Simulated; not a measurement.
# SnP₃ seen along its three axes

SnP₃, trigonal, space group R3̄m (No. 166), a = 7.391 Å and c = 10.245 Å. Cell and atoms were relaxed with PBEsol.

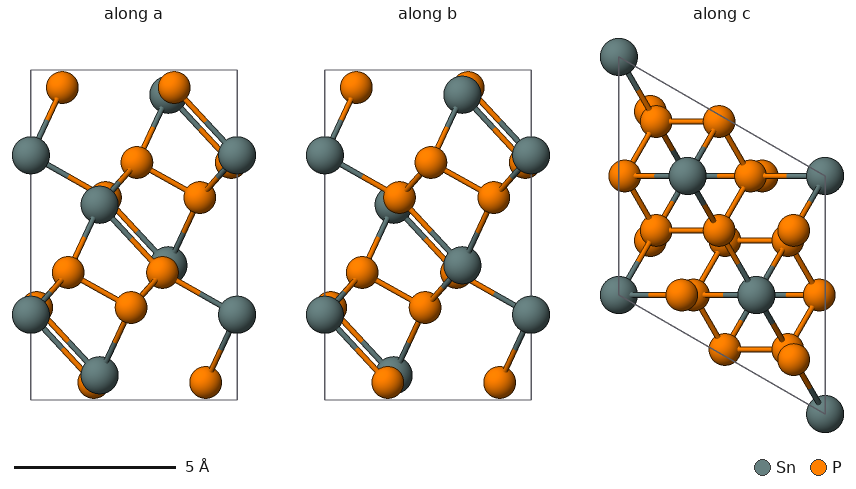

Down c the outline of the cell is a rhombus with angles of 60° and 120°, 7.39 Å on a side. The other two views show the cell's height c = 10.24 Å.

Atoms that lie behind one another merge in such a view: the 30 balls drawn show at 20 places down a, 20 places down b and 24 places down c.

The run says nothing on whether this crystal structure is the stable one.

Measured cost: 23 s on 4 threads of Arm Neoverse V1, shared host (cell relaxation, PBEsol, SnP3, 8 atoms, k-mesh 7×7×7, cutoff 420 eV).
